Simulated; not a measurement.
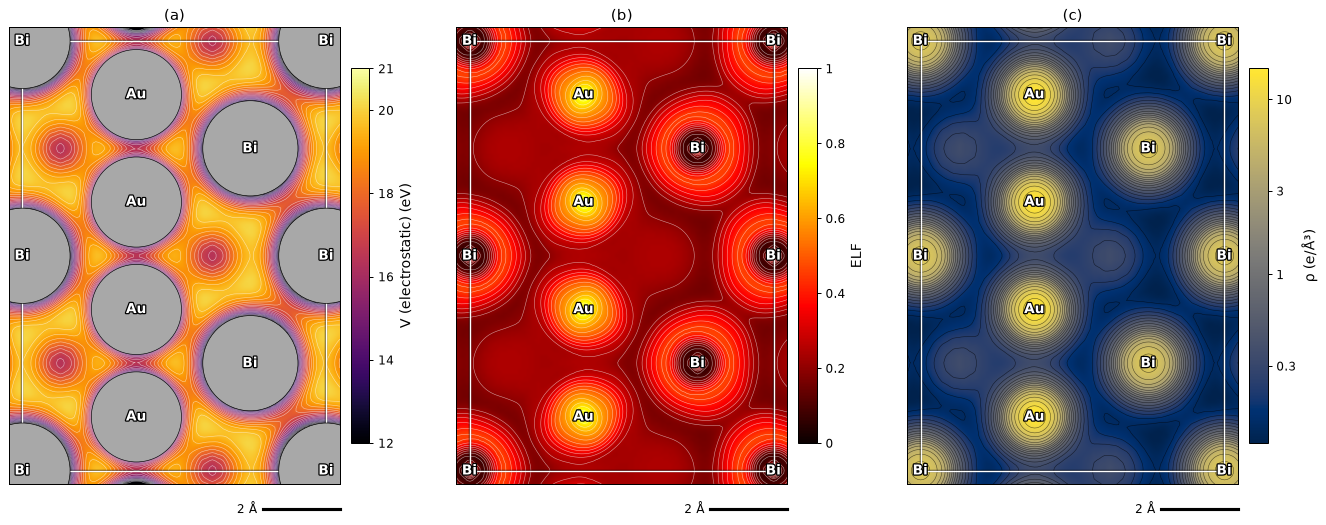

Figure 1: BiAu₂. (a) electrostatic potential energy of an electron; (b) ELF; (c) valence pseudo-density on the (101) plane of the conventional cell. Grey discs cover the atomic cores in the potential map.

Space group Fd-3m.

Computed with an electronic-structure code, DFT LDA, scalar-relativistic, plane waves, PAW.

Core electrons are frozen (PAW), and the valence fields are smoothed inside the atomic spheres.

```cif
data_structure
_symmetry_space_group_name_H-M 'P 1'
_symmetry_Int_Tables_number 1
_cell_length_a 7.8785
_cell_length_b 7.8785
_cell_length_c 7.8785
_cell_angle_alpha 90.000
_cell_angle_beta 90.000
_cell_angle_gamma 90.000
_cell_volume 489.02
loop_
_atom_site_label
_atom_site_type_symbol
_atom_site_fract_x
_atom_site_fract_y
_atom_site_fract_z
_atom_site_occupancy
Bi1 Bi 0.50000 0.00000 0.00000 1
Bi2 Bi 0.00000 0.50000 0.00000 1
Bi3 Bi 0.00000 0.00000 0.50000 1
Bi4 Bi 0.50000 0.50000 0.50000 1
Bi5 Bi 0.75000 0.25000 0.25000 1
Bi6 Bi 0.25000 0.75000 0.25000 1
Bi7 Bi 0.25000 0.25000 0.75000 1
Bi8 Bi 0.75000 0.75000 0.75000 1
Au1 Au 0.12500 0.12500 0.12500 1
Au2 Au 0.62500 0.62500 0.12500 1
Au3 Au 0.62500 0.12500 0.62500 1
Au4 Au 0.12500 0.62500 0.62500 1
Au5 Au 0.12500 0.37500 0.37500 1
Au6 Au 0.62500 0.87500 0.37500 1
Au7 Au 0.62500 0.37500 0.87500 1
Au8 Au 0.12500 0.87500 0.87500 1
Au9 Au 0.37500 0.37500 0.12500 1
Au10 Au 0.87500 0.87500 0.12500 1
Au11 Au 0.87500 0.37500 0.62500 1
Au12 Au 0.37500 0.87500 0.62500 1
Au13 Au 0.37500 0.12500 0.37500 1
Au14 Au 0.87500 0.62500 0.37500 1
Au15 Au 0.87500 0.12500 0.87500 1
Au16 Au 0.37500 0.62500 0.87500 1
```

Interpret the plot.

The plane passes through Bi and Au nuclei.
Au–Au (2.79 Å): the density is about 0.35 e/Å³ at the midpoint; the ELF is about 0.25 at the midpoint: no localised pair shows between them.
Bi–Au (3.27 Å): ρ is about 0.16 e/Å³ halfway; the ELF is about 0.20 at the midpoint (no shared electron pair shows on this line).
Bi–Bi (3.41 Å): ρ is about 0.14 e/Å³ halfway; the ELF is about 0.20 at the midpoint; no shared electron pair shows on this line.
Between the atoms the lowest density in this plane is 0.11 e/Å³.
The features right at Bi and Au lie inside the PAW spheres, where the map follows smoothed inner orbitals and isn't to be read closely.
Outside the cores the potential energy rises away from the atoms and is highest about 1.8 Å from the nearest atoms; its zero is arbitrary.

Metal or insulator at this level of theory?

It is gapless in this calculation (a metal or semimetal).

The LDA cell relaxation behind this (6 atoms in its input) took 71 s of wall time on 2 threads of Intel Xeon at 2.5 GHz (Skylake/Cascade Lake), with a peak memory of 0.55 GiB. Command: `dft run input.yaml --threads 2 --pin off --max-ram 5120MiB --backend cpu --events-out ev --progress --plain --runs-dir out`. The host was shared, so the time is rough. The program was a development build.
